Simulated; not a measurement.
# BP (F-43m): V_B, q = +1, part 2 of 2

One charge state (+1) of a vacancy in BP (F-43m), run in a cell of 54 host atoms with 1 B taken out.

Plane-wave PAW DFT, r2SCAN; relaxation and single points of a defect supercell at fixed charge in a uniform background.

So far: Starting point; Relaxing the atoms, r2SCAN.

## Step 3: Single point

Level of this step: plane-wave PAW DFT, r2SCAN; single point of a charged defect supercell on the structure relaxed with r2SCAN; PAW set soft_1.

This run also reports how far each state near the gap is spread.

qp1.point/input.yaml

```yaml
crystal:
  checkpoint: "../qp1.relax.run"
  host: checkpoint
total_charge: 1
basis:
  ecutwfc: 500
  xc_grid: 2
hamiltonian:
  xc: r2scan
  pseudopotentials: { kind: paw, paw: { folder: soft_1 } }
kpoints:
  mp_grid: { grid: [2, 2, 2], shift: [0.5, 0.5, 0.5] }
scf:
  occupations: { method: fixed }
  max_iter: 80
output:
  forces: true
  eigenvalues: true
  charged_corrections:
    epsilon: 9.31
    static_epsilon: 9.42
    defect_position: [0.666667, 0.333333, 0.666667]
  eigenstates: { localisation: true }
  populations: true
  band_densities: [{ bands: [v1, v1] }, { bands: [c1, c1] }]
  write_density: true
  write_potential: true
  volumetric_format: npy
  elf: true
checkpoint:
  read: "../qp1.relax.run"
  write: "../qp1.point.run"
  compress: false
  write_wavefunctions: false
  write_every: 100000
```

Run with:

```console
$ dft run input.yaml --threads 4 --pin off --max-ram 7536MiB --backend cpu --events-out ev --progress --plain --runs-dir out
```

Numbers of over 12 decimals in the logs are rounded to 6 here.

Log:

```text
[...]
crystal.checkpoint: the structure is that of <dir>, a `relax` run, at its step 6: its result, under r2scan at a charge of 1 e; 53 atoms read, 0 with a starting moment; crystal.structure_sha256 for this input is
[...]
Crystal: 53 atoms, lattice volume = 688.559 Å³
Basis set: ecut = 500 eV, 17477 PW (Γ), exchange–correlation on 150×150×150 points (8 copies of the dense FFT grid, shifted against one another)
Bands: 159, of which v1, the nominal top of the filled ones, is band 106 counted from 1 (105 counted from 0)
Symmetry: 1 space group operations
[...]
k-points: 4 of 8 (time reversal used)
[...]
SCF iter   1: F=—  HF=-24595.785474 eV  |F-HF|=—  |Δ(HF+E_count)|=         —  Δρ=7.09e-7  dr2=3.53e-9  dr2_τ=8.29e-11  ethr=5.28e-12  ⟨swp⟩=3.0  Hψ=1492  notcnv=0
[...]
SCF iter   2: F=-24595.785474 eV  HF=-24595.785474 eV  |F-HF|=7.93e-10  |Δ(HF+E_count)|=   1.24e-9  Δρ=4.54e-7  dr2=1.51e-9  dr2_τ=2.57e-11  ethr=1.67e-12  ⟨swp⟩=8.0  Hψ=2968  notcnv=0
SCF 1 converged in 2 iterations: F = -24595.785474 eV  dr2 = 1.51e-9
[...]
SCF converged after 2 iterations
Free energy (F): -24595.785474 eV
[...]
Internal energy: -24595.785474 eV  (E = F + TS)
E sigma→0 (E₀):  -24595.785474 eV
Fermi energy:    8.046599 eV
[...]
--- Forces (eV/Å), atoms counted from 1 ---
  atom   1  B      0.00062740     0.00051004    -0.00046620
  atom   2  P      0.00077344    -0.00077839    -0.00174528
  [... 8 atoms left out ...]
  atom  11  B      0.00082289     0.00011314     0.00002676
  [... 10 atoms left out ...]
  atom  22  P      0.00141197     0.00120393     0.00014779
  [... 1 atom left out ...]
  atom  24  P     -0.00086368    -0.00142523     0.00024668
  atom  25  B     -0.00133625    -0.00080301     0.00087905
  [... 2 atoms left out ...]
  atom  28  P     -0.00299335     0.00207180    -0.00263886
  [... 6 atoms left out ...]
  atom  35  B      0.00019288    -0.00062912    -0.00024329
  [... 4 atoms left out ...]
  atom  40  P      0.00152110    -0.00222017    -0.00133281
  [... 2 atoms left out ...]
  atom  43  B     -0.00106122    -0.00080476     0.00071391
  [... 6 atoms left out ...]
  atom  50  B      0.00030816    -0.00120097     0.00122891
  [... 1 atom left out ...]
  atom  52  B      0.00155521    -0.00073262     0.00094730
  [... 1 atom left out ...]
  max |Σ_I F_I| component: 5.59e-3 eV/Å
--- Charged-cell corrections in eV (Makov–Payne, q = +1.000 e, ε = 9.310 of the electrons, 9.420 with the ions) ---
[...]
E_corr1          = +0.252948  (monopole, q²α_M/2εL)
  F Makov-Payne    = n/a  (the rows are of the electrons' constant alone; dft place-levels tells what screens the charge)
[...]
--- Band table (eV) ---
[...]
[... further k-points left out ...]
--- Löwdin populations: 53 sites ---
  site symbol       q [e]
     0      B      3.5556
     1      P      4.3362
  [... 8 atoms left out ...]
    10      B      3.5513
  [... 10 atoms left out ...]
    21      P      4.4822
  [... 1 atom left out ...]
    23      P      4.4978
    24      B      3.5473
  [... 2 atoms left out ...]
    27      P      4.4974
  [... 6 atoms left out ...]
    34      B      3.5473
  [... 4 atoms left out ...]
    39      P      4.4976
  [... 2 atoms left out ...]
    42      B      3.5513
  [... 6 atoms left out ...]
    49      B      3.5473
  [... 1 atom left out ...]
    51      B      3.5513
  [... 1 atom left out ...]
  spilling = 0.007931 (of n_electrons = 212.000000)
--- Band densities, each state counted as filled ---
  window                                       electrons  max residual (eV)  cut levels
  bands: [v1, v1]                               2.000000             1.9e-9           0
  bands: [c1, c1]                               2.000000             1.5e-5           1
```

Run time: 28 s. Hardware: 4 threads of Arm Neoverse V1, shared host; peak memory 2.7 GiB.

States next to the filling edge at the first k-point, on the run's own zero (eigenstates.tsv). The participation number counts the atoms that a state is spread over, of 53; bands count from 0.

| spin | band | energy (eV) | occupation | participation | largest share on | share |
| --- | --- | --- | --- | --- | --- | --- |
| both | 100 | 6.618 | 2.00 | 45.6 | P46 | 0.04 |
| both | 101 | 6.618 | 2.00 | 45.6 | P42 | 0.04 |
| both | 102 | 6.673 | 2.00 | 41.1 | P47 | 0.04 |
| both | 103 | 7.318 | 2.00 | 41.5 | P40 | 0.04 |
| both | 104 | 7.318 | 2.00 | 41.5 | P24 | 0.05 |
| both | 105 | 8.047 | 2.00 | 6.3 | P22 | 0.37 |
| both | 106 | 8.597 | 0.00 | 8.7 | P24 | 0.28 |
| both | 107 | 8.597 | 0.00 | 8.7 | P28 | 0.27 |
| both | 108 | 9.895 | 0.00 | 51.3 | P18 | 0.03 |
| both | 109 | 9.895 | 0.00 | 51.3 | P8 | 0.03 |
| both | 110 | 9.913 | 0.00 | 51.3 | P8 | 0.03 |

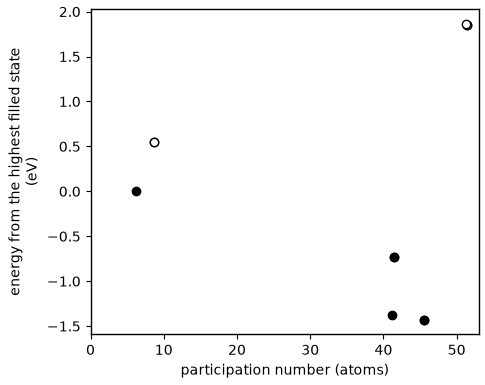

States next to the filling edge at the first k-point: energy against spread. Filled marks are occupied, open marks empty.

Under r2SCAN at the first k-point of a 2×2×2 shifted mesh, the highest filled state is spread over 6 of 53 atoms, and the lowest empty one, 0.55 eV above it, is spread over 9 of 53 atoms.

Valence electrons by atom (Löwdin), nearest atoms first, with the excess over far atoms of the same element, which can also hold differences between inequivalent host sites (the log counts sites from 0):

| atom | distance from the centre (Å) | electrons | excess |
| --- | --- | --- | --- |
| P28 | 2.15 | 4.497 | 0.153 |
| P24 | 2.16 | 4.498 | 0.154 |
| P40 | 2.17 | 4.498 | 0.154 |
| P22 | 2.21 | 4.482 | 0.138 |
| B35 | 3.28 | 3.547 | -0.009 |
| B52 | 3.29 | 3.551 | -0.005 |
| B50 | 3.29 | 3.547 | -0.009 |
| B25 | 3.29 | 3.547 | -0.009 |

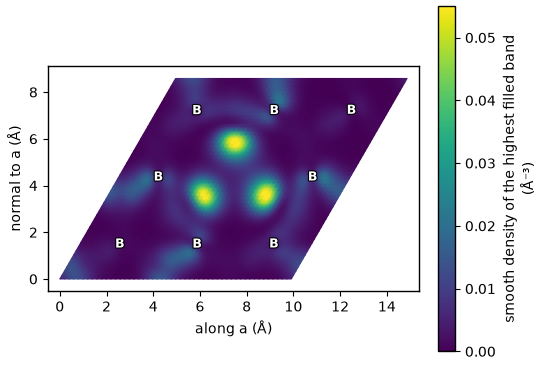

Smooth density of the highest filled band in the ac plane at fractional y = 0.333, through the centre, with atoms of B within 0.45 Å of it.

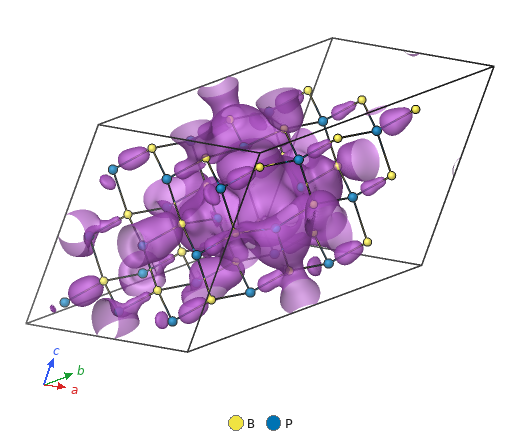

Surface of smooth density of the highest filled band = 0.0045 Å⁻³, which holds about 70 % of the integral of its size.

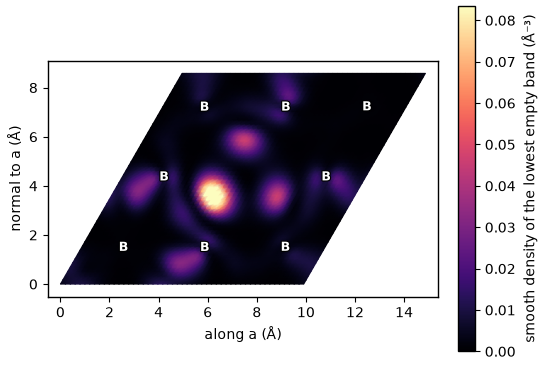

Smooth density of the lowest empty band in the ac plane at fractional y = 0.333, through the centre, with atoms of B within 0.45 Å of it.

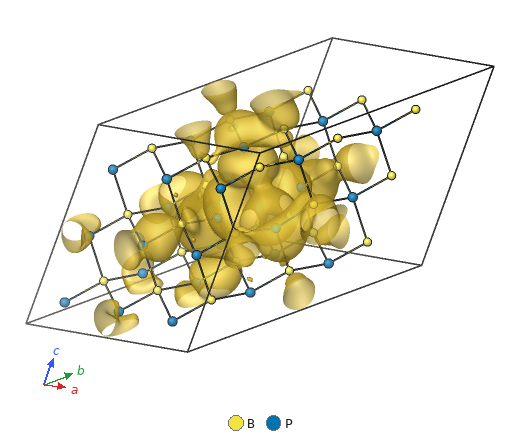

Surface of smooth density of the lowest empty band = 0.0058 Å⁻³, which holds about 70 % of the integral of its size.

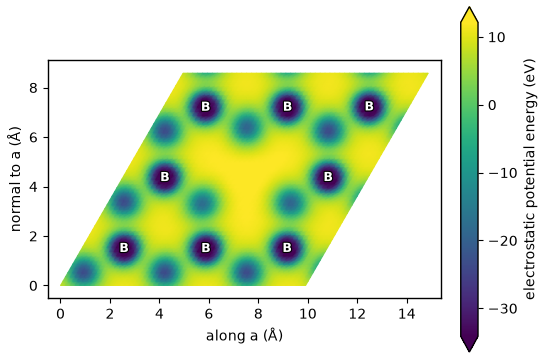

Electrostatic potential energy in the ac plane at fractional y = 0.333, through the centre, with atoms of B within 0.45 Å of it. With pseudopotentials it is smooth inside the atoms' cores, unlike the true potential.

From the caveats of place-levels on the r2SCAN run of this state at a 2×2×2 shifted mesh, each cut to its opening words:

- charge +1: its alignment with the host at atomic sites is doubtful: the mean over the far sites moves by -0.1926 eV from their farther parts to their nearer, more than [...]

## Step 4: Summary of results

```json
{
  "charge": "+1",
  "total moment": "none, the run has no spin polarisation",
  "energy gained in the first finished relaxation of this state as set up": "1.54 eV, from the randomly displaced start",
  "largest displacement from the ideal sites": "0.18 Å",
  "atoms nearest to the centre": "P 2.15, P 2.16, P 2.17, P 2.21, B 3.28, B 3.29, B 3.29, B 3.29, B 3.29, B 3.30, B 3.30, B 3.30, B 3.31, B 3.31 Å",
  "correction by place-levels, image charge and alignment (r2SCAN)": "-0.07 eV",
  "highest filled state at the first k-point": "spread over 6 of 53 atoms",
  "lowest empty state at the first k-point": "0.55 eV above it, spread over 9 of 53 atoms"
}
```

What this shows: At charge +1 the cell relaxes by 1.54 eV from its start (a figure that depends in part on that start) in its first finished relaxation; after the last one (r2SCAN) atoms stand up to 0.18 Å from the ideal sites; at the first k-point the highest filled state is spread over 6 of 53 atoms and the lowest empty one lies 0.55 eV above it. place-levels (r2SCAN) holds charge +1 at 0 μB (lowest) and 2 μB (0.46 eV over the lowest), and puts (+1/0) at 0.31 eV above the valence top, with a gap of 1.53 eV. The energy fell by 1.537 eV from the randomly displaced start; against the sites as typed, P22 ends farthest off, by 0.18 Å, once the mean shift is taken out. Against a neutral run at the same places, place-levels reads the difference in charge as narrow (1.37 Å where it is widest against the cell, wide from 1.40 Å); the carrier so read can be that of either run. Keep in mind: r2SCAN makes the gap too small and tends to spread out bound carriers.

[Logs are printed without paths, hosts, clocks, repeated set-up lines and the standing remarks that a program may print on its own settings, such as how far it seeks lower states.]

[Hosts, paths, dates, database ids (printed as entryN), source tags and the programs' standing remarks are cut or masked in the printed files.]

[A defect's name tells the site on which it was built; relaxed atoms can leave that site.]

[For some hosts the program warned that the k-mesh of the response run may be too coarse for force constants and the static dielectric constant; such warnings are not shown here.]
